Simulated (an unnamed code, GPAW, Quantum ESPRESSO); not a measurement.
**Bands by layer and vacuum level of monolayer GaS**

Aim: the bands that angle-resolved photoemission would see on monolayer GaS, and the vacuum level.

Program: unnamed code, Quantum ESPRESSO 7.5 and GPAW 26.7.0. Level of theory: DFT, LDA, plane-wave PAW, default files, scalar-relativistic, in the first sound run; inputs show where later runs differ. Results are calculated unless marked as measured.

## 1. The structure

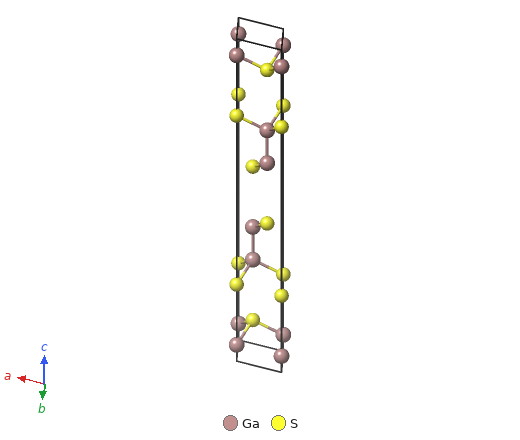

The cell as given, from a free direction (gallium pink, sulfur yellow). This picture shows the conventional cell, with its axes. Bonds to atoms that aren't drawn are left out. Some periodic images of atoms are drawn too.

As a file:

```cif
data_structure
_symmetry_space_group_name_H-M 'R-3m:H'
_symmetry_Int_Tables_number 166
_cell_length_a 3.6036
_cell_length_b 3.6036
_cell_length_c 23.9679
_cell_angle_alpha 90.000
_cell_angle_beta 90.000
_cell_angle_gamma 120.000
_cell_volume 269.55
loop_
_atom_site_label
_atom_site_type_symbol
_atom_site_symmetry_multiplicity
_atom_site_Wyckoff_symbol
_atom_site_fract_x
_atom_site_fract_y
_atom_site_fract_z
_atom_site_occupancy
Ga1 Ga 6 c 0.00000 0.00000 0.05082 1
S1 S 6 c 0.66667 0.33333 0.09528 1
```

## 2. The crystal that the slab is cut from

The crystal itself, as given and without relaxation, is the reference for what the surface changes.

Contents of input.yaml:

```yaml
crystal:
  lattice:
    - [1.8018243468, 1.0402837716, 7.9893054913]
    - [-1.8018243468, 1.0402837716, 7.9893054913]
    - [0.0, -2.0805675433, 7.9893054913]
  atoms:
    - { symbol: Ga, position: [0.05082419, 0.05082419, 0.05082419] }
    - { symbol: Ga, position: [0.94917581, 0.94917581, 0.94917581] }
    - { symbol: S, position: [0.76194813, 0.76194813, 0.76194813] }
    - { symbol: S, position: [0.23805187, 0.23805187, 0.23805187] }
kpoints:
  mp_grid: { grid: [10, 10, 10] }
scf:
  occupations: { method: fermi_dirac, width: 0.02 }
  n_extra_bands: 12
hamiltonian:
  xc: lda
  pseudopotentials: { kind: paw }
output:
  forces: true
  stress: true
  efg: { contact_densities: true }
  dos:
    projected: true
    de: 0.05
    e_range: [-30, 12]
    nscf_kmesh: { grid: [12, 12, 12] }
```

The run is started by

```bash
$ dft run input.yaml --threads 4 --pin off --max-ram 12288MiB --backend cpu --events-out ev --progress --plain --runs-dir out
```

Numbers of over 12 decimals in the logs are rounded to 6 here.

The program printed:

```text
basis.fft_grid_basis auto: the FFT boxes are laid along the combinations [[1, 0, -1], [0, 1, -1], [0, 0, 1]] of the cell's own vectors, 3.604, 3.604 and 8.256 Å long. The dense box has 25×25×60 points. Along the cell's own vectors, as sized, it would have 60×60×60, 5.76 times as many. Of the 12 symmetry operations that the crystal satisfies within crystal.symmetry.tolerance (time reversal apart; of a slab, those that [...]
scf.n_extra_bands = 12 over 19 filled bands (N_el = 38.0): the run solves 31 bands
Engine: dft, aarch64-unknown-linux-gnu
Pseudopotentials: kind: paw
Pseudopotential: Ga, paw, valence charge 13, recommended cutoff 420 eV (normal), Ga.paw
Pseudopotential: S, paw, valence charge 6, recommended cutoff 420 eV (normal), S.paw
Functional definition: SPW92
  exchange = slater_x
  correlation = pw_c
Crystal: 4 atoms, lattice volume = 89.851 Å³
Basis set: ecut = 420 eV, 1713 PW (Γ), FFT grids on a1−a3, a2−a3, a3
Bands: 31, of which v1, the nominal top of the filled ones, is band 19 counted from 1 (18 counted from 0)
Symmetry: 12 space group operations
Space group: R-3m (ITA 166), of the structure as read, at distance tolerance 4.5e-5 Å
k-points: 116 of 1000
Non-local potential: Ga, projectors of the file, l = 0: 2, l = 1: 2, l = 2: 3, l = 3: 1
Non-local potential: S, projectors of the file, l = 0: 2, l = 1: 2, l = 2: 2
PAW form: soft (Blöchl's): semilocal exchange-correlation on the pseudo side does not see the compensation charge
PAW frozen core: Ga, regenerated for the run's functional, and the local potential with it (the file was generated under x = pbe(κ = 0.804, μ = 0.219515), c = pbe(β = 0.066725))
PAW frozen core: S, regenerated for the run's functional, and the local potential with it (the file was generated under x = pbe(κ = 0.804, μ = 0.219515), c = pbe(β = 0.066725))
PAW one-centre angular grid: Ga, 590 points (default); XC on 64 Gauss nodes
PAW one-centre angular grid: S, 110 points (default); XC on 64 Gauss nodes
Initial density: superposition of atomic densities (neutral atoms: chi_scale 0, normalization atom), corrected by the library's trained network
Initial wavefunctions: pseudopotential atomic-orbital guess
Functional: x = slater, c = lda
SCF iter   1: F=—  HF=-9155.573783 eV  |F-HF|=—  |Δ(HF+E_count)|=         —  Δρ=7.09e-3  dr2=6.37e-2  ethr=1.77e-3  ⟨swp⟩=6.0  Hψ=17007  notcnv=0  defer=34
preconditioner: auto → Resta (q_TF=auto, 2.364 Å⁻¹)  ε∞=2.9  [insulator: Δε(μ)=1.375 eV  Ē_g=17.327 eV  σ=0.020 eV  W_gap=1.00  n_scr=24 (ndim 8)  ℏωp=24.1 eV  f_vac=0.076  D(μ)=0.00/eV (n_scr^D=0)  ε∞_Penn≈2.9]
SCF iter   2: F=—  HF=-9155.559115 eV  |F-HF|=—  |Δ(HF+E_count)|=   1.47e-2  Δρ=2.84e-3  dr2=4.88e-3  ethr=1.68e-4  ⟨swp⟩=2.3  Hψ=5358  notcnv=0  defer=596
SCF iter   3: F=—  HF=-9155.557920 eV  |F-HF|=—  |Δ(HF+E_count)|=   1.19e-3  Δρ=1.27e-3  dr2=1.06e-3  ethr=1.29e-5  ⟨swp⟩=2.2  Hψ=3596  notcnv=0  defer=596
SCF iter   4: F=—  HF=-9155.557733 eV  |F-HF|=—  |Δ(HF+E_count)|=   1.87e-4  Δρ=2.56e-4  dr2=5.40e-5  ethr=2.79e-6  ⟨swp⟩=2.5  Hψ=5104  notcnv=0  defer=596
SCF iter   5: F=—  HF=-9155.557700 eV  |F-HF|=—  |Δ(HF+E_count)|=   3.32e-5  Δρ=9.57e-5  dr2=7.38e-6  ethr=1.42e-7  ⟨swp⟩=2.0  Hψ=5143  notcnv=0  defer=596
SCF iter   6: F=—  HF=-9155.557701 eV  |F-HF|=—  |Δ(HF+E_count)|=   8.88e-7  Δρ=1.99e-5  dr2=4.71e-7  ethr=1.94e-8  ⟨swp⟩=2.2  Hψ=4514  notcnv=0  defer=596
SCF iter   7: F=-9155.557701 eV  HF=-9155.557701 eV  |F-HF|=1.92e-8  |Δ(HF+E_count)|=   3.36e-7  Δρ=4.37e-6  dr2=2.47e-8  ethr=2.63e-10  ⟨swp⟩=9.0  Hψ=17429  notcnv=0
SCF 1 converged in 7 iterations: F = -9155.557701 eV  dr2 = 2.47e-8
  greatest PAW one-centre occupation: 0.995 electrons in one spin orbital (limit 2), on the Ga atom at site 1 (counted from 0), in its partial waves of l = 2
NSCF: frozen V_eff on 189 k-points
SCF converged after 7 iterations
Free energy (F): -9155.557701 eV
Harris-Foulkes:  -9155.557701 eV  (|F-HF|=1.92e-8)
Internal energy: -9155.557701 eV  (E = F + TS)
E sigma→0 (E₀):  -9155.557701 eV
Fermi energy:    6.233664 eV
--- Per-component energies (eV) ---
  E_band       = -188.806722
  E_kinetic    = 444.970937
  E_local      = -5300.415732  (includes V_loc(G=0)·N_el)
  E_nonlocal   = 913.212137
  E_hartree    = 2442.445150
  E_xc         = -329.190361
  E_vxc        = -291.458693  (∫ρ·V_xc dr)
  E_paw        = -4963.934337  (= ΣΔE_a)
  E_vpaw       = -840.008915  (= ΣTr[D̂ρ^β])
  E_aug_tail   = -0.000252  (compensation charges beyond the density's cutoff)
  E_ewald      = -2366.408598
  E_core_change = 3.763355  (= ΣΔE_core)
  E_smearing   = -0.000000  (= −TS)
  E_closure    = 0.000000  (closes the sum)
  Σ components = -9155.557701   (vs F -9155.557701, Δ=0.00e0)
--- Forces (eV/Å), atoms counted from 1 ---
  atom   1  Ga     0.00000000     0.00000000    -0.02406666
  atom   2  Ga    -0.00000000    -0.00000000     0.02406666
  atom   3  S     -0.00000000     0.00000000    -0.12529855
  atom   4  S      0.00000000    -0.00000000     0.12529855
  max |Σ_I F_I| component: 2.31e-18 eV/Å
--- Stress (GPa, compression-positive) ---
       -2.805624       0.000000       0.000000
        0.000000      -2.805624      -0.000000
        0.000000      -0.000000      -2.176431
  P = ⅓ Tr σ = -2.5959 GPa (-25.959 kbar)
--- PAW observables at the nuclei: V_zz in 10²¹ V/m², potentials from the cell's mean, atoms counted from 1 ---
  atom   1  Ga V_zz =    -7.709436   η = 0.0000   by run symmetry: allowed
            electrostatic potential = -4128.495059 V   contact ρ = 186469.736804 e/Å³
  atom   2  Ga V_zz =    -7.709436   η = 0.0000   by run symmetry: allowed
            electrostatic potential = -4128.495059 V   contact ρ = 186469.736804 e/Å³
  atom   3  S  V_zz =    -6.570300   η = 0.0000   by run symmetry: allowed
            electrostatic potential = -1632.056362 V   contact ρ = 19606.206263 e/Å³
  atom   4  S  V_zz =    -6.570300   η = 0.0000   by run symmetry: allowed
            electrostatic potential = -1632.056362 V   contact ρ = 19606.206263 e/Å³
--- Band table (eV; the first three rows and the last of 116) ---
  k-point 0: bands = [... 15 lower, 4.0303, 4.0492, 4.0492, 4.2999, 7.4964, 8.3892, 10.0638, 10.0638, ... 8 higher]
  k-point 1: bands = [... 15 lower, 3.4903, 3.8624, 3.9117, 4.5433, 7.9861, 8.9157, 9.5920, 10.2690, ... 8 higher]
  k-point 2: bands = [... 15 lower, 2.9398, 3.4867, 3.5751, 4.6888, 8.1621, 8.8907, 9.3652, 10.6628, ... 8 higher]
  k-point 115: bands = [... 15 lower, 3.9744, 4.1061, 4.1061, 5.5097, 6.9447, 8.2650, 10.1315, 10.1315, ... 8 higher]
```

It took 10 s on 4 threads of Arm Neoverse V1, shared host; peak memory 0.56 GiB; 38 s of CPU time.

The column dr2 measures how far the density is from self-consistency, as an energy; F and HF (Harris–Foulkes) agree once it is small.

Numbers from this step:

```
free energy                                    : -9155.5577 eV
Fermi energy                                   : 6.234 eV
symmetry operations                            : 12
pressure                                       : -2.596 GPa
gap on the k-mesh                              : 1.435 eV
zero of energy                                 : valence-band maximum
share of occupied states in no projected shell : 0.0033 of the occupied states in the window
```

The DOS has structure finer than the step of the table below, so its rows give means over 2 eV, whole bins alone (the curve runs from -16.6 to 9.60 eV). Peaks (eV: height): total -15.1: 26.7, -14.8: 53.8; S 3p -6.5: 1.74, -4.0: 2.15, -2.6: 4.80, 3.0: 1.40; Ga 4p 2.6: 1.39, 4.9: 2.96, 6.5: 1.94, 7.5: 1.59; S 3s -15.1: 2.38, -12.2: 3.30, -6.5: 0.525; Ga 4s -7.3: 1.88, -6.5: 1.86, 3.0: 1.18.

The DOS by E, zero at the valence-band maximum; means over each step; values in states/eV/cell:

| E (eV) | total | S 3p | Ga 4p | S 3s | Ga 4s | Ga 3d |
| --- | --- | --- | --- | --- | --- | --- |
| -14 | 8.95 | 0.0386 | 0.108 | 0.337 | 0.105 | 8.36 |
| -12 | 1.45 | 0.0168 | 0.262 | 0.921 | 0.0793 | 0.170 |
| -10 | 0 | 0 | 0 | 0 | 0 | 0 |
| -8 | 0.460 | 0.166 | 0.0186 | 0.0189 | 0.250 | 0.00252 |
| -6 | 1.27 | 0.503 | 0.202 | 0.111 | 0.442 | 0.00592 |
| -4 | 2.11 | 1.37 | 0.521 | 0.0678 | 0.128 | 0.0120 |
| -2 | 2.71 | 2.01 | 0.530 | 0.0414 | 0.0835 | 0.0176 |
| 0 | 0.444 | 0.304 | 0.0880 | 0.00338 | 0.0367 | 0.00200 |
| 2 | 1.48 | 0.437 | 0.476 | 0.0974 | 0.341 | 0.00375 |
| 4 | 2.15 | 0.444 | 1.06 | 0.107 | 0.275 | 0.00353 |
| 6 | 2.61 | 0.304 | 1.14 | 0.0735 | 0.0994 | 0.00196 |
| 8 | 2.49 | 0.182 | 0.694 | 0.0413 | 0.0518 | 0.00104 |

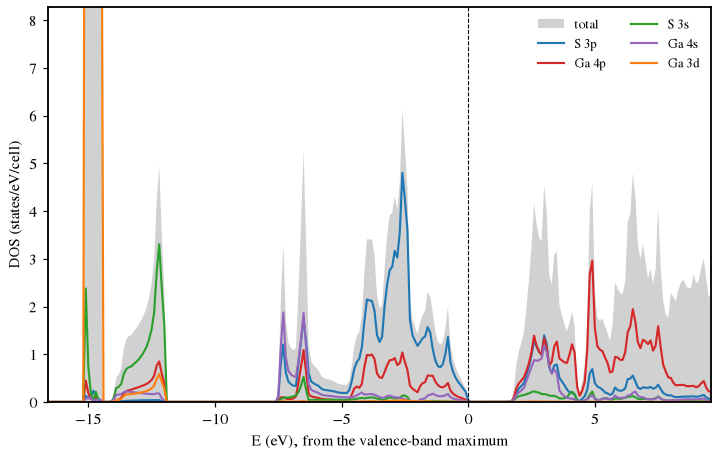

DOS, plotted against E. The peaks of deep states run off the scale.

Simulated valence spectra by photon energy, shown to 13 eV, since a deeper line would dwarf them at some energies; the 100 % can be that line's tail at the edge; this run's widths, added to any smearing of the DOS itself: Gaussian 0.35 eV, Lorentzian 0.1 eV plus 0.03 an eV of depth. Intensity against binding energy, zero at the valence-band maximum; values in % of the maximum within 13 eV:

| binding energy (eV) | 21.2 eV | 40.8 eV | 150 eV | 1486.7 eV | 8047.8 eV |
| --- | --- | --- | --- | --- | --- |
| 0 | 4.89 | 5.01 | 3.88 | 3.13 | 2.13 |
| 2 | 44.4 | 39.9 | 27.7 | 21.8 | 11.2 |
| 4 | 51.6 | 49.4 | 32.4 | 31.7 | 24.8 |
| 6 | 14.0 | 20.2 | 13.4 | 18.2 | 26.6 |
| 8 | 2.00 | 6.03 | 6.55 | 5.85 | 6.72 |
| 10 | 0.315 | 7.05 | 10.4 | 6.50 | 3.27 |
| 12 | - | 74.2 | 67.8 | 73.9 | 72.7 |

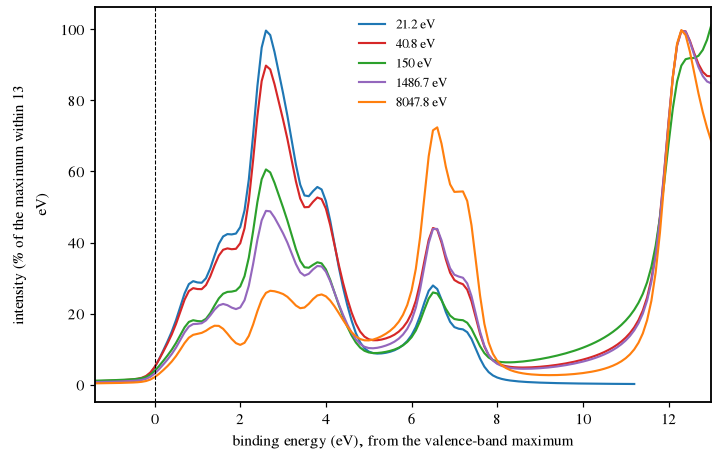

Intensity against binding energy.

The spectra weight each projected shell by its atomic cross section (Dirac–Hartree–Slater) and angular factor, for unpolarised light with the analyser at 60° from the beam. Broadening, on top of any smearing of the DOS itself: a Gaussian of 0.35 eV and a Lorentzian of 0.1 eV plus 0.03 times the binding energy (full widths), Fermi edge at 20 K. Curves are cut 10 eV under the photon energy, above any shell that the free atom's threshold puts out of reach, or at the lower edge of the window: 11.2 eV at 21.2 eV, 16.6 eV at 40.8 eV, 16.6 eV at 150 eV, 16.6 eV at 1486.7 eV and 16.6 eV at 8047.8 eV. Dipole terms alone, which is rough above 3 keV; no background, satellites or final-state effects.

How the area divides among the shells (%):

| shell | 21.2 eV | 40.8 eV | 150 eV | 1486.7 eV | 8047.8 eV |
| --- | --- | --- | --- | --- | --- |
| Ga 4s | 0.2 | 1.7 | 0.4 | 3.7 | 26.8 |
| Ga 4p | 9.2 | 1.3 | 0.2 | 2.1 | 4.7 |
| Ga 3d | 0.0 | 77.4 | 92.2 | 79.0 | 28.4 |
| S 3s | 0.0 | 7.6 | 1.9 | 9.1 | 35.2 |
| S 3p | 90.6 | 12.0 | 5.3 | 6.1 | 4.9 |

Cross sections used, in Mb an electron:

| shell | 21.2 eV | 40.8 eV | 150 eV | 1486.7 eV | 8047.8 eV |
| --- | --- | --- | --- | --- | --- |
| Ga 4s | 0.0091 | 0.067 | 0.022 | 5.8e-4 | 1.6e-5 |
| Ga 4p | 0.35 | 0.035 | 0.0076 | 2.1e-4 | 1.9e-6 |
| Ga 3d | - | 0.40 | 0.57 | 0.0015 | 2.2e-6 |
| S 3s | - | 0.21 | 0.067 | 9.8e-4 | 1.5e-5 |
| S 3p | 1.1 | 0.14 | 0.071 | 2.5e-4 | 8.4e-7 |

(Continued in part 2 of 8.)

[Logs are printed without paths, hosts, clocks, repeated set-up lines and the standing remarks that a program may print on its own settings, such as how far it seeks lower states.]

[Hosts, paths, dates, database ids (printed as entryN), source tags and the programs' standing remarks are cut or masked in the printed files.]

[Maps of the electrostatic potential energy from the unnamed code leave out the sawtooth potential of an applied field or a dipole correction, so their vacuum need not be flat; work functions include it.]
